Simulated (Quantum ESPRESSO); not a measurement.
# Tuning a hybrid functional on BP

How does the gap of BP depend on the share of exact exchange in a hybrid functional?

Main program and level: Quantum ESPRESSO 7.5; DFT PBE, scalar-relativistic, plane waves, PseudoDojo norm-conserving pseudopotentials, table sr-pbe-0.4.1-standard, in the first sound run; inputs show where later runs differ.

**1. Starting point**

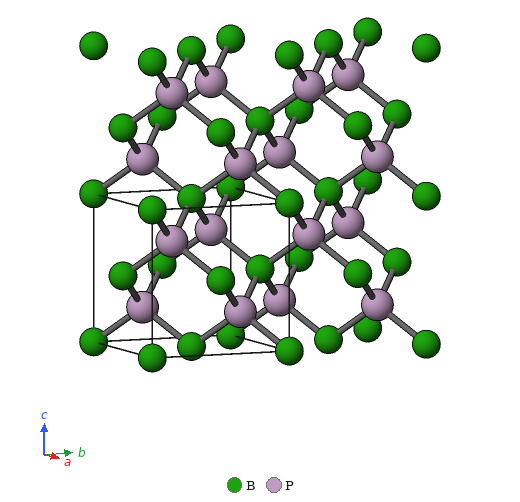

The starting structure, seen slightly off an axis (boron green, phosphorus pink). 1×2×2 cells are drawn. This picture shows the conventional cell, with its axes. Bonds to atoms that aren't drawn are left out. Some periodic images of atoms are drawn too.

**2. Ground state**

The semilocal ground state, on a finer mesh, as the point of departure.

Input file scf.in:

```
&control
   calculation = 'scf'
   prefix = 'x'
   outdir = './tmp'
   pseudo_dir = './pseudo'
   tprnfor = .true.
   tstress = .true.
/
&system
   ibrav = 0
   nat = 2
   ntyp = 2
   ecutwfc = 76.0
   occupations = 'fixed'
   nbnd = 6
/
&electrons
   conv_thr = 1.0d-12
   mixing_beta = 0.7
   electron_maxstep = 100
/
ATOMIC_SPECIES
 B      10.8100  B.upf
 P      30.9738  P.upf
CELL_PARAMETERS angstrom
     0.000000000    2.269000000    2.269000000
     2.269000000    0.000000000    2.269000000
     2.269000000    2.269000000    0.000000000
ATOMIC_POSITIONS crystal
 B      0.000000000   0.000000000   0.000000000
 P      0.750000000   0.750000000   0.750000000
K_POINTS automatic
 10 10 10 0 0 0
```

Run with:

```console
OMP_NUM_THREADS=1 mpirun -n 4 pw.x -nk 4 -in scf.in > scf.out
```

What it wrote:

```text
Program PWSCF v.7.5

     This program is part of the open-source Quantum ESPRESSO suite
     for quantum simulation of materials; please cite
         "P. Giannozzi et al., J. Phys.:Condens. Matter 21 395502 (2009);
         "P. Giannozzi et al., J. Phys.:Condens. Matter 29 465901 (2017);
         "P. Giannozzi et al., J. Chem. Phys. 152 154105 (2020);
     in publications or presentations arising from this work. More details at

     Message from routine setup:
     using ibrav=0 with symmetry is DISCOURAGED, use correct ibrav instead

     G-vector sticks info
     --------------------
     sticks:   dense  smooth     PW     G-vecs:    dense   smooth      PW
     Sum         769     769    241                14163    14163    2421

     Using Slab Decomposition

     bravais-lattice index     =            0
     lattice parameter (alat)  =       6.0638  a.u.
     unit-cell volume          =     157.6631 (a.u.)^3
     number of atoms/cell      =            2
     number of atomic types    =            2
     number of electrons       =         8.00
     number of Kohn-Sham states=            6
     kinetic-energy cutoff     =      76.0000  Ry
     charge density cutoff     =     304.0000  Ry
     scf convergence threshold =      1.0E-12
     mixing beta               =       0.7000
     number of iterations used =            8  plain     mixing
     Exchange-correlation= PBE
                           (   1   4   3   4   0   0   0)

     celldm(1)=   6.063849  celldm(2)=   0.000000  celldm(3)=   0.000000
     celldm(4)=   0.000000  celldm(5)=   0.000000  celldm(6)=   0.000000

     crystal axes: (cart. coord. in units of alat)
               a(1) = (   0.000000   0.707107   0.707107 )
               a(2) = (   0.707107   0.000000   0.707107 )
               a(3) = (   0.707107   0.707107   0.000000 )

     reciprocal axes: (cart. coord. in units 2 pi/alat)
               b(1) = ( -0.707107  0.707107  0.707107 )
               b(2) = (  0.707107 -0.707107  0.707107 )
               b(3) = (  0.707107  0.707107 -0.707107 )

     PseudoPot. # 1 for B  read from file:
     ./pseudo/B.upf
     Pseudo is Norm-conserving + core correction, Zval =  3.0
     Using radial grid of 1534 points,  4 beta functions with:
                l(1) =   0
                l(2) =   0
                l(3) =   1
                l(4) =   1

     PseudoPot. # 2 for P  read from file:
     ./pseudo/P.upf
     Pseudo is Norm-conserving + core correction, Zval =  5.0
     Using radial grid of 1298 points,  6 beta functions with:
                l(1) =   0
                l(2) =   0
                l(3) =   1
                l(4) =   1
                l(5) =   2
                l(6) =   2

     atomic species   valence    mass     pseudopotential
     B                 3.00    10.81000     B ( 1.00)
     P                 5.00    30.97380     P ( 1.00)

     24 Sym. Ops. (no inversion) found

   Cartesian axes

     site n.     atom                  positions (alat units)
         1        B      tau(   1) = (   0.0000000   0.0000000   0.0000000  )
         2        P      tau(   2) = (   1.0606602   1.0606602   1.0606602  )

     number of k points=    47
                       cart. coord. in units 2pi/alat
        k(    1) = (   0.0000000   0.0000000   0.0000000), wk =   0.0020000
        k(    2) = (   0.0707107   0.0707107  -0.0707107), wk =   0.0160000
        k(    3) = (   0.1414214   0.1414214  -0.1414214), wk =   0.0160000
        k(    4) = (   0.2121320   0.2121320  -0.2121320), wk =   0.0160000
        k(    5) = (   0.2828427   0.2828427  -0.2828427), wk =   0.0160000
        k(    6) = (  -0.3535534  -0.3535534   0.3535534), wk =   0.0080000
        k(    7) = (   0.1414214  -0.0000000   0.0000000), wk =   0.0120000
        k(    8) = (   0.2121320   0.0707107  -0.0707107), wk =   0.0480000
        k(    9) = (   0.2828427   0.1414214  -0.1414214), wk =   0.0480000
        k(   10) = (   0.3535534   0.2121320  -0.2121320), wk =   0.0480000
        k(   11) = (  -0.2828427  -0.4242641   0.4242641), wk =   0.0480000
        k(   12) = (  -0.2121320  -0.3535534   0.3535534), wk =   0.0480000
        k(   13) = (  -0.1414214  -0.2828427   0.2828427), wk =   0.0480000
        k(   14) = (  -0.0707107  -0.2121320   0.2121320), wk =   0.0480000
        k(   15) = (   0.0000000  -0.1414214   0.1414214), wk =   0.0240000
        k(   16) = (   0.2828427  -0.0000000   0.0000000), wk =   0.0120000
[...]
k(   40) = (   0.0000000  -0.2828427   0.4242641), wk =   0.0480000
        k(   41) = (  -0.1414214  -0.5656854   0.7071068), wk =   0.0480000
        k(   42) = (  -0.0707107  -0.4949747   0.6363961), wk =   0.0960000
        k(   43) = (  -0.0000000  -0.4242641   0.5656854), wk =   0.0480000
        k(   44) = (  -0.7071068   0.1414214   0.0000000), wk =   0.0240000
        k(   45) = (  -0.1414214  -0.4242641   0.7071068), wk =   0.0480000
        k(   46) = (  -0.0707107  -0.3535534   0.6363961), wk =   0.0480000
        k(   47) = (  -0.7071068   0.2828427   0.0000000), wk =   0.0240000

     Dense  grid:    14163 G-vectors     FFT dimensions: (  36,  36,  36)

     Initial potential from superposition of free atoms

     starting charge       7.9996, renormalised to       8.0000
     Starting wfcs are    8 randomized atomic wfcs

     per-process dynamical memory:    15.1 Mb

     Self-consistent Calculation

     iteration #  1     ecut=    76.00 Ry     beta= 0.70
     Davidson diagonalization with overlap
     ethr =  1.00E-02,  avg # of iterations =  4.2

     total energy              =     -19.76117206 Ry
     estimated scf accuracy    <       0.14504044 Ry

     iteration #  2     ecut=    76.00 Ry     beta= 0.70
     Davidson diagonalization with overlap
     ethr =  1.81E-03,  avg # of iterations =  2.0

     total energy              =     -19.79040745 Ry
     estimated scf accuracy    <       0.01934129 Ry

     iteration #  3     ecut=    76.00 Ry     beta= 0.70
     Davidson diagonalization with overlap
     ethr =  2.42E-04,  avg # of iterations =  2.4

     total energy              =     -19.79348463 Ry
     estimated scf accuracy    <       0.00047985 Ry

     iteration #  4     ecut=    76.00 Ry     beta= 0.70
     Davidson diagonalization with overlap
     ethr =  6.00E-06,  avg # of iterations =  6.0

     total energy              =     -19.79369432 Ry
     estimated scf accuracy    <       0.00015547 Ry

     iteration #  5     ecut=    76.00 Ry     beta= 0.70
     Davidson diagonalization with overlap
     ethr =  1.94E-06,  avg # of iterations =  2.3

     total energy              =     -19.79373483 Ry
     estimated scf accuracy    <       0.00000759 Ry

     iteration #  6     ecut=    76.00 Ry     beta= 0.70
     Davidson diagonalization with overlap
     ethr =  9.48E-08,  avg # of iterations =  1.9

     total energy              =     -19.79373648 Ry
     estimated scf accuracy    <       0.00000001 Ry

     iteration #  7     ecut=    76.00 Ry     beta= 0.70
     Davidson diagonalization with overlap
     ethr =  1.49E-10,  avg # of iterations =  6.0

     total energy              =     -19.79373657 Ry
     estimated scf accuracy    <          8.3E-09 Ry

     iteration #  8     ecut=    76.00 Ry     beta= 0.70
     Davidson diagonalization with overlap
     ethr =  1.04E-10,  avg # of iterations =  1.6

     total energy              =     -19.79373657 Ry
     estimated scf accuracy    <          4.5E-10 Ry

     iteration #  9     ecut=    76.00 Ry     beta= 0.70
     Davidson diagonalization with overlap
     ethr =  5.62E-12,  avg # of iterations =  3.8

     total energy              =     -19.79373657 Ry
     estimated scf accuracy    <          1.3E-10 Ry

     iteration # 10     ecut=    76.00 Ry     beta= 0.70
     Davidson diagonalization with overlap
     ethr =  1.60E-12,  avg # of iterations =  1.5

     total energy              =     -19.79373657 Ry
     estimated scf accuracy    <          9.2E-12 Ry

     iteration # 11     ecut=    76.00 Ry     beta= 0.70
     Davidson diagonalization with overlap
     ethr =  1.16E-13,  avg # of iterations =  3.4

     total energy              =     -19.79373657 Ry
     estimated scf accuracy    <          3.9E-12 Ry

     iteration # 12     ecut=    76.00 Ry     beta= 0.70
     Davidson diagonalization with overlap
     ethr =  1.00E-13,  avg # of iterations =  1.5

     End of self-consistent calculation

          k = 0.0000 0.0000 0.0000 (  1807 PWs)   bands (ev):

    -6.2185   9.2400   9.2400   9.2400  12.6473  12.6473

          k = 0.0707 0.0707-0.0707 (  1783 PWs)   bands (ev):

    -6.0383   7.9406   8.9459   8.9459  13.0538  13.0547

          k = 0.1414 0.1414-0.1414 (  1781 PWs)   bands (ev):

    -5.5047   5.6004   8.3874   8.3874  13.2736  13.7711

          k = 0.2121 0.2121-0.2121 (  1775 PWs)   bands (ev):

    -4.6476   3.2411   7.8982   7.8982  13.1786  14.1000

          k = 0.2828 0.2828-0.2828 (  1763 PWs)   bands (ev):

    -3.5803   1.2206   7.5878   7.5878  13.0631  14.0321

          k =-0.3536-0.3536 0.3536 (  1772 PWs)   bands (ev):

    -2.8949   0.2106   7.4830   7.4830  13.0182  13.9575

          k = 0.1414-0.0000 0.0000 (  1780 PWs)   bands (ev):

    -5.9781   8.3984   8.3984   8.4516  12.2154  13.7523

          k = 0.2121 0.0707-0.0707 (  1775 PWs)   bands (ev):

    -5.5617   6.4064   7.7694   8.2337  12.3792  14.3630

          k = 0.2828 0.1414-0.1414 (  1769 PWs)   bands (ev):

    -4.8089   4.0822   7.3070   7.6585  12.8649  14.4852

          k = 0.3536 0.2121-0.2121 (  1770 PWs)   bands (ev):

    -3.7904   1.9463   7.0886   7.0908  13.0100  14.4285

          k =-0.2828-0.4243 0.4243 (  1760 PWs)   bands (ev):

    -2.8466   0.4763   6.6709   7.1343  13.0852  14.3690

          k =-0.2121-0.3536 0.3536 (  1767 PWs)   bands (ev):

    -3.0994   0.8371   6.4691   7.4190  13.2872  14.3985

          k =-0.1414-0.2828 0.2828 (  1771 PWs)   bands (ev):

    -4.1515   2.6230   6.5206   7.9009  13.5525  14.2013

          k =-0.0707-0.2121 0.2121 (  1777 PWs)   bands (ev):

    -5.0959   4.8530   6.8501   8.4907  13.7093  13.7555

          k = 0.0000-0.1414 0.1414 (  1771 PWs)   bands (ev):

    -5.7400   6.9754   7.5982   8.9724  13.1257  13.4633

          k = 0.2828-0.0000 0.0000 (  1784 PWs)   bands (ev):

    -5.2642   6.6311   7.0863   7.0863  11.4224  15.8271

          k = 0.3536 0.0707-0.0707 (  1764 PWs)   bands (ev):

[...]
k = 0.4243 0.1414-0.1414 (  1765 PWs)   bands (ev):

[...]
k =-0.2121-0.4950 0.4950 (  1768 PWs)   bands (ev):

[...]
k =-0.1414-0.4243 0.4243 (  1774 PWs)   bands (ev):

[...]
k =-0.0707-0.3536 0.3536 (  1768 PWs)   bands (ev):

[...]
k = 0.0000-0.2828 0.2828 (  1769 PWs)   bands (ev):

[...]
k = 0.4243 0.0000-0.0000 (  1744 PWs)   bands (ev):

[...]
k = 0.4950 0.0707-0.0707 (  1751 PWs)   bands (ev):

[...]
k =-0.1414-0.5657 0.5657 (  1764 PWs)   bands (ev):

[...]
k =-0.0707-0.4950 0.4950 (  1757 PWs)   bands (ev):

[...]
k =-0.0000-0.4243 0.4243 (  1778 PWs)   bands (ev):

[...]
k = 0.5657-0.0000 0.0000 (  1756 PWs)   bands (ev):

[...]
k =-0.0707-0.6364 0.6364 (  1748 PWs)   bands (ev):

[...]
k = 0.0000-0.5657 0.5657 (  1748 PWs)   bands (ev):

[...]
k =-0.7071 0.0000 0.0000 (  1756 PWs)   bands (ev):

[...]
k = 0.2828 0.1414 0.0000 (  1774 PWs)   bands (ev):

[...]
k = 0.3536 0.2121-0.0707 (  1770 PWs)   bands (ev):

[...]
k =-0.2828-0.4243 0.5657 (  1766 PWs)   bands (ev):

[...]
k =-0.2121-0.3536 0.4950 (  1764 PWs)   bands (ev):

[...]
k = 0.4243 0.1414-0.0000 (  1759 PWs)   bands (ev):

[...]
k =-0.2121-0.4950 0.6364 (  1760 PWs)   bands (ev):

[...]
k =-0.1414-0.4243 0.5657 (  1759 PWs)   bands (ev):

[...]
k =-0.0707-0.3536 0.4950 (  1763 PWs)   bands (ev):

[...]
k = 0.0000-0.2828 0.4243 (  1775 PWs)   bands (ev):

[...]
k =-0.1414-0.5657 0.7071 (  1758 PWs)   bands (ev):

[...]
k =-0.0707-0.4950 0.6364 (  1755 PWs)   bands (ev):

[...]
k =-0.0000-0.4243 0.5657 (  1757 PWs)   bands (ev):

    -1.4912   1.2820   2.9893   5.3617  12.5984  16.4628

          k =-0.7071 0.1414 0.0000 (  1750 PWs)   bands (ev):

    -1.2787   0.8103   4.5508   4.5923  11.6362  12.0546

          k =-0.1414-0.4243 0.7071 (  1751 PWs)   bands (ev):

    -1.9682   1.7485   3.5940   4.9455  13.8446  14.9370

          k =-0.0707-0.3536 0.6364 (  1762 PWs)   bands (ev):

    -1.4021   1.2585   3.3493   4.5743  14.1405  15.4426

          k =-0.7071 0.2828 0.0000 (  1760 PWs)   bands (ev):

    -1.1218   1.1202   3.7155   3.8837  13.8514  14.6551

     highest occupied, lowest unoccupied level (ev):     9.2400   10.4917

!    total energy              =     -19.79373657 Ry
     estimated scf accuracy    <          2.7E-14 Ry

     The total energy is the sum of the following terms:
     one-electron contribution =       6.57257214 Ry
     hartree contribution      =       1.26130009 Ry
     xc contribution           =      -6.64436926 Ry
     ewald contribution        =     -20.98323954 Ry

     convergence has been achieved in  12 iterations

     Forces acting on atoms (cartesian axes, Ry/au):

     atom    1 type  1   force =     0.00000000    0.00000000    0.00000000
     atom    2 type  2   force =     0.00000000    0.00000000    0.00000000

     Total force =     0.000000     Total SCF correction =     0.000000

     Computing stress (Cartesian axis) and pressure

          total   stress  (Ry/bohr**3)                   (kbar)     P=        9.85
   0.00006696  -0.00000000  -0.00000000            9.85       -0.00       -0.00
  -0.00000000   0.00006696  -0.00000000           -0.00        9.85       -0.00
  -0.00000000  -0.00000000   0.00006696           -0.00       -0.00        9.85

     Writing all to output data dir ./tmp/x.save/ :
     XML data file, charge density, pseudopotentials, collected wavefunctions

   JOB DONE.
```

It took 6.9 s on 4 MPI ranks of AMD EPYC 7571, shared host; peak memory 0.08 GiB; 27 s of CPU time.

Numbers from this step:

```yaml
free_energy: -269.3075 eV
energy_per_atom: -134.6538 eV
volume_per_atom: 11.68 Å³
pressure: 0.985 GPa
gap_on_the_ground_state_mesh: 1.252 eV
```

At this level the gap is 1.25 eV on the k-mesh of the self-consistent run, which can miss the band edges.

[end of part 1 of 3]

[Launcher and loader lines and one remark on files are left out of these logs.]

[Logs are printed without paths, hosts, clocks, repeated set-up lines and the standing remarks that a program may print on its own settings, such as how far it seeks lower states.]

[Hosts, paths, dates, database ids (printed as entryN), source tags and the programs' standing remarks are cut or masked in the printed files.]
